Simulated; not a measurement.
## Co: a changed input and its effect

System: Co (P6₃/mmc, 2 atoms in the cell).
Method of run A: Kohn-Sham DFT of a periodic cell, PBE, all-electron LAPW, scalar-relativistic, spin-polarised.

The structure derives from a Materials Project entry. Text and figures count atoms from 1; the logs count them from 0 in places.

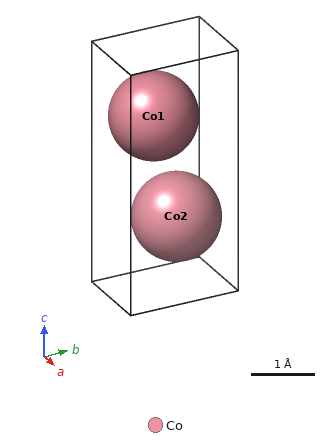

Figure 1. The input geometry (spheres-only view of the cell of the calculation, seen slightly off an axis; atoms are numbered from 1 in the order of the input).

### Input file, run A
```yaml
crystal:
  lattice:
    - [2.4215367659, 0.0, 0.0]
    - [-1.210768383, 2.0971123555, 0.0]
    - [0.0, 0.0, 3.9390568819]
  atoms:
    - { symbol: Co, position: [0.6666666667, 0.3333333333, 0.75], spin: 2.0 }
    - { symbol: Co, position: [0.3333333333, 0.6666666667, 0.25], spin: 2.0 }
kpoints:
  mp_grid: { grid: [12, 12, 7] }
scf:
  occupations: { method: fermi_dirac, width: 0.05 }
hamiltonian:
  xc: pbe
  pseudopotentials: { kind: all_electron, lapw: { basis_error: 0.0005 } }
magnetization:
  spin_polarized: true
output:
  forces: true
  stress: true
  eigenvalues: true
```

Launched with:
```bash
dft run input.yaml --threads 2 --pin off --max-ram 5120MiB --backend cpu --events-out ev --progress --plain --runs-dir out
```

Hardware: 2 threads of Arm Neoverse V1, 24 GiB of memory available, shared host.

### Output, shortened to warnings, some set-up lines, iterations and results (run A)
```
Basis set: ecut = 355.90596499162564 eV, 313 PW (Γ), exchange–correlation at level 2
Symmetry: 24 space group operations
k-points: 76 of 1008
Initial density: superposition of atomic densities (chi_scale 0.1, normalization cell)
[...]
SCF iter   1: F=—  HF=-75834.906816 eV  |F-HF|=—  |Δ(HF+E_count)|=         —  Δρ=2.33e-2 (↑2.33e-2 ↓2.30e-2)  dr2=1.09e-2  dr2_m=9.35e-2  M=3.109 μB ∫|m|=3.221 μB  β_m=0.30  …
SCF iter   2: F=—  HF=-75834.976089 eV  |F-HF|=—  |Δ(HF+E_count)|=   6.93e-2  Δρ=1.66e-2 (↑1.64e-2 ↓1.66e-2)  dr2=6.60e-3  dr2_m=4.77e-2  M=3.094 μB ∫|m|=3.242 μB  β_m=0.49  …
SCF iter   3: F=—  HF=-75835.049295 eV  |F-HF|=—  |Δ(HF+E_count)|=   7.32e-2  Δρ=6.27e-3 (↑6.22e-3 ↓6.27e-3)  dr2=1.91e-3  dr2_m=6.12e-3  M=3.045 μB ∫|m|=3.268 μB  β_m=0.45  …
SCF iter   4: F=—  HF=-75835.058279 eV  |F-HF|=—  |Δ(HF+E_count)|=   8.98e-3  Δρ=1.52e-3 (↑1.12e-3 ↓1.52e-3)  dr2=1.33e-4  dr2_m=2.73e-4  M=3.040 μB ∫|m|=3.300 μB  β_m=0.72  …
SCF iter   5: F=—  HF=-75835.060306 eV  |F-HF|=—  |Δ(HF+E_count)|=   2.03e-3  Δρ=3.82e-4 (↑3.34e-4 ↓3.82e-4)  dr2=1.91e-6  dr2_m=2.24e-5  M=3.044 μB ∫|m|=3.328 μB  β_m=0.86  …
SCF iter   6: F=—  HF=-75835.060455 eV  |F-HF|=—  |Δ(HF+E_count)|=   1.49e-4  Δρ=2.80e-5 (↑2.80e-5 ↓1.85e-5)  dr2=1.31e-7  dr2_m=6.14e-8  M=3.045 μB ∫|m|=3.336 μB  β_m=0.87  …
SCF iter   7: F=—  HF=-75835.060456 eV  |F-HF|=—  |Δ(HF+E_count)|=   3.67e-7  Δρ=5.73e-6 (↑3.67e-6 ↓5.73e-6)  dr2=6.95e-9  dr2_m=1.93e-9  M=3.045 μB ∫|m|=3.336 μB  β_m=0.87  …
SCF iter   8: F=-75835.060456 eV  HF=-75835.060456 eV  |F-HF|=7.71e-10  |Δ(HF+E_count)|=   2.83e-8  Δρ=1.25e-6 (↑6.35e-7 ↓1.25e-6)  dr2=1.26e-10  dr2_m=1.35e-10  M=3.045 μB …
SCF 1 converged in 8 iterations: F = -75835.060456 eV  dr2 = 1.26e-10
SCF converged after 8 iterations
Magnetization: 3.0453 μB (18.5227 up, 15.4773 down)
Absolute magnetization: 3.3362 μB (∫|ρ↑−ρ↓|)
Spin contamination: 0.0451 ħ² per cell (⟨S²⟩ above its minimum at these occupations)
Per-site moments (μB) at R_I (Å): [(1.5718752673799123, 1.207648080163109), (1.5718752673799123, 1.207648080163109)]
Free energy (F): -75835.060456 eV
Harris-Foulkes:  -75835.060456 eV  (|F-HF|=7.71e-10)
Internal energy: -75835.046018 eV  (E = F + TS)
E sigma→0 (E₀):  -75835.053237 eV
Entropy (-TS):   -0.014438 eV (-7.219 meV/atom)
Fermi energy:    21.017757 eV
--- Per-component energies (eV) ---
  E_band       = -412.601386
  E_kinetic    = 76970.823435
  E_xc         = -3251.309223
  E_electrostatic = -149554.560230  (all electrons and nuclei)
  E_smearing   = -0.014438  (= −TS)
  E_closure    = 0.000000  (closes the sum)
  E_atoms      = -75818.578525  (free atoms, spherical and without spin; not in F)
  Σ components = -75835.060456   (vs F -75835.060456, Δ=0.00e0)
  Basis errors (estimates in eV, not in F): energy 9.5e-5 per atom: plane waves 8.6e-5 (6.2e-5 summed), levels above the bands 7.1e-94, relativity 2.0e-8, radial functions 9.1e-6, core shells 2.0e-9; eigenvalues (radial functions only) 1.2e-6; not estimated: angular momenta, meshes, grids; target …
--- Forces (eV/Å), atoms counted from 1 ---
  atom   1  Co    -0.00000000    -0.00000000     0.00000000
  atom   2  Co     0.00000000     0.00000000     0.00000000
  max |Σ_I F_I| component: 4.63e-18 eV/Å
--- Stress (GPa, compression-positive) ---
       21.676353       0.000000       0.000000
        0.000000      21.676353       0.000000
        0.000000       0.000000      18.790038
  P = ⅓ Tr σ = 20.7142 GPa (207.142 kbar)
```

For run B the input was changed thus:
```diff
-    - [2.4215367659, 0.0, 0.0]
-    - [-1.210768383, 2.0971123555, 0.0]
-    - [0.0, 0.0, 3.9390568819]
+    - [2.4385904036, 0.0, 0.0]
+    - [-1.2192952018, 2.1118812389, 0.0]
+    - [0.0, 0.0, 3.9667976331]
```

Predict how the results change.

With the same functional and potentials, run B lies 23.5 meV per atom lower. The net moment of the cell goes from 3.05 to 3.10 μB. The pressure goes from 20.71 to 14.75 GPa. The volume per atom goes from 10.00 to 10.21 Å³. The cell is scaled evenly with the atoms at fixed fractional positions, so −ΔP/Δ ln V estimates the bulk modulus midway between the two volumes: about 280 GPa. The SCF takes 9 iterations against 8.

### Output, shortened to warnings, some set-up lines, iterations and results (run B)
```
Basis set: ecut = 350.1993776037041 eV, 313 PW (Γ), exchange–correlation at level 2
Symmetry: 24 space group operations
k-points: 76 of 1008
Initial density: superposition of atomic densities (chi_scale 0.1, normalization cell)
[...]
SCF iter   1: F=—  HF=-75834.959166 eV  |F-HF|=—  |Δ(HF+E_count)|=         —  Δρ=2.13e-2 (↑2.13e-2 ↓2.12e-2)  dr2=1.05e-2  dr2_m=8.01e-2  M=3.164 μB ∫|m|=3.280 μB  β_m=0.30  …
SCF iter   2: F=—  HF=-75835.025825 eV  |F-HF|=—  |Δ(HF+E_count)|=   6.67e-2  Δρ=1.53e-2 (↑1.50e-2 ↓1.53e-2)  dr2=6.44e-3  dr2_m=4.08e-2  M=3.151 μB ∫|m|=3.304 μB  β_m=0.48  …
SCF iter   3: F=—  HF=-75835.092799 eV  |F-HF|=—  |Δ(HF+E_count)|=   6.70e-2  Δρ=6.16e-3 (↑6.00e-3 ↓6.16e-3)  dr2=1.68e-3  dr2_m=6.06e-3  M=3.105 μB ∫|m|=3.333 μB  β_m=0.45  …
SCF iter   4: F=—  HF=-75835.105064 eV  |F-HF|=—  |Δ(HF+E_count)|=   1.23e-2  Δρ=1.53e-3 (↑1.17e-3 ↓1.53e-3)  dr2=1.23e-4  dr2_m=2.99e-4  M=3.097 μB ∫|m|=3.365 μB  β_m=0.72  …
SCF iter   5: F=—  HF=-75835.107293 eV  |F-HF|=—  |Δ(HF+E_count)|=   2.23e-3  Δρ=2.49e-4 (↑1.82e-4 ↓2.49e-4)  dr2=1.82e-6  dr2_m=7.96e-6  M=3.102 μB ∫|m|=3.397 μB  β_m=0.86  …
SCF iter   6: F=—  HF=-75835.107381 eV  |F-HF|=—  |Δ(HF+E_count)|=   8.74e-5  Δρ=2.83e-5 (↑2.83e-5 ↓1.92e-5)  dr2=1.13e-7  dr2_m=7.35e-8  M=3.104 μB ∫|m|=3.404 μB  β_m=0.87  …
SCF iter   7: F=—  HF=-75835.107381 eV  |F-HF|=—  |Δ(HF+E_count)|=   4.90e-7  Δρ=6.66e-6 (↑3.40e-6 ↓6.66e-6)  dr2=7.00e-9  dr2_m=3.04e-9  M=3.104 μB ∫|m|=3.404 μB  β_m=0.88  …
SCF iter   8: F=—  HF=-75835.107381 eV  |F-HF|=—  |Δ(HF+E_count)|=   3.65e-8  Δρ=1.67e-6 (↑1.31e-6 ↓1.67e-6)  dr2=1.02e-10  dr2_m=3.80e-10  M=3.104 μB ∫|m|=3.404 μB  β_m=0.94 …
SCF iter   9: F=-75835.107381 eV  HF=-75835.107381 eV  |F-HF|=2.91e-11  |Δ(HF+E_count)|=   1.80e-9  Δρ=1.57e-7 (↑7.94e-8 ↓1.57e-7)  dr2=3.75e-12  dr2_m=1.72e-12  M=3.104 μB …
SCF 1 converged in 9 iterations: F = -75835.107381 eV  dr2 = 3.75e-12
SCF converged after 9 iterations
Magnetization: 3.1038 μB (18.5519 up, 15.4481 down)
Absolute magnetization: 3.4042 μB (∫|ρ↑−ρ↓|)
Spin contamination: 0.0479 ħ² per cell (⟨S²⟩ above its minimum at these occupations)
Per-site moments (μB) at R_I (Å): [(1.6023247725336685, 1.2161529243185993), (1.6023247725336685, 1.2161529243185993)]
Free energy (F): -75835.107381 eV
Harris-Foulkes:  -75835.107381 eV  (|F-HF|=2.91e-11)
Internal energy: -75835.091907 eV  (E = F + TS)
E sigma→0 (E₀):  -75835.099644 eV
Entropy (-TS):   -0.015474 eV (-7.737 meV/atom)
Fermi energy:    20.501343 eV
--- Per-component energies (eV) ---
  E_band       = -429.086709
  E_kinetic    = 76968.789369
  E_xc         = -3250.867395
  E_electrostatic = -149553.013882  (all electrons and nuclei)
  E_smearing   = -0.015474  (= −TS)
  E_closure    = 0.000000  (closes the sum)
  E_atoms      = -75818.578525  (free atoms, spherical and without spin; not in F)
  Σ components = -75835.107381   (vs F -75835.107381, Δ=0.00e0)
  Basis errors (estimates in eV, not in F): energy 9.5e-5 per atom: plane waves 8.6e-5 (6.3e-5 summed), levels above the bands 9.9e-92, relativity 2.2e-8, radial functions 8.8e-6, core shells 1.6e-9; eigenvalues (radial functions only) 1.2e-6; not estimated: angular momenta, meshes, grids; target …
--- Forces (eV/Å), atoms counted from 1 ---
  atom   1  Co     0.00000000    -0.00000000     0.00000000
  atom   2  Co    -0.00000000     0.00000000     0.00000000
  max |Σ_I F_I| component: 1.39e-17 eV/Å
--- Stress (GPa, compression-positive) ---
       15.695598      -0.000000       0.000000
       -0.000000      15.695598       0.000000
        0.000000       0.000000      12.865247
  P = ⅓ Tr σ = 14.7521 GPa (147.521 kbar)
```

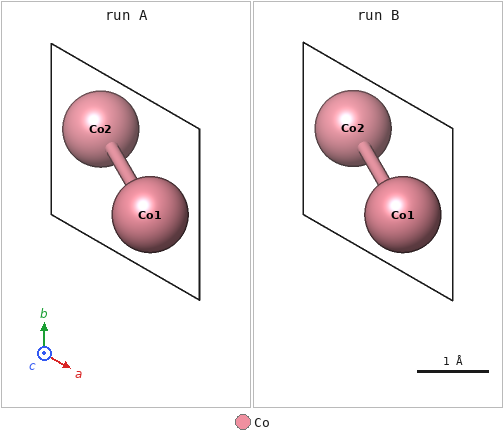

Figure 2. The two input geometries at one scale (ball-and-stick view of the cell of the calculation, along the c axis). The atoms keep their places relative to the cell (all moves are under 0.005 Å). The drawn cell changes as follows: a = b 2.422 → 2.439 Å (+0.7 %), c 3.939 → 3.967 Å (+0.7 %); the volume changes by +2.1 %. Among the contacts that change: Co1–Co1 2.422 → 2.439 Å, Co1–Co2 2.415 → 2.432 Å.

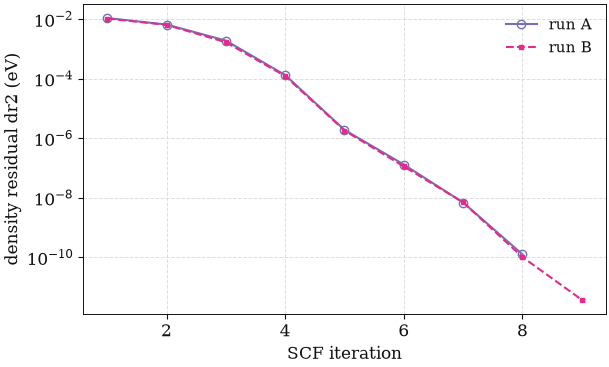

Figure 3. Convergence of the two runs: density residual dr2 against the SCF iteration. Run A takes 8 iterations in all, and run B takes 9.

### The two runs side by side

| quantity | run A | run B |
| --- | --- | --- |
| outcome | converged | converged |
| free energy per atom (eV) | −37917.5302 | −37917.5537 |
| energy per atom, smearing taken to zero (eV) | −37917.5266 | −37917.5498 |
| gap on the mesh (eV) | 0.00 | 0.00 |
| net moment of the cell (μB) | 3.05 | 3.10 |
| absolute moment of the cell (μB) | 3.34 | 3.40 |
| pressure (GPa) | 20.71 | 14.75 |
| volume per atom (Å³) | 10.00 | 10.21 |
| largest force (eV/Å) | 0.000 | 0.000 |
| SCF iterations | 8 | 9 |
| irreducible k-points | 76 | 76 |
| plane waves at Γ | 313 | 313 |
| wall time (shared host) | 24 s | 24 s |

For run A: The cell is under a pressure of 21 GPa at this level, so it is not at its equilibrium volume. For run B: The cell is under a pressure of 14.8 GPa at this level, so it is not at its equilibrium volume.
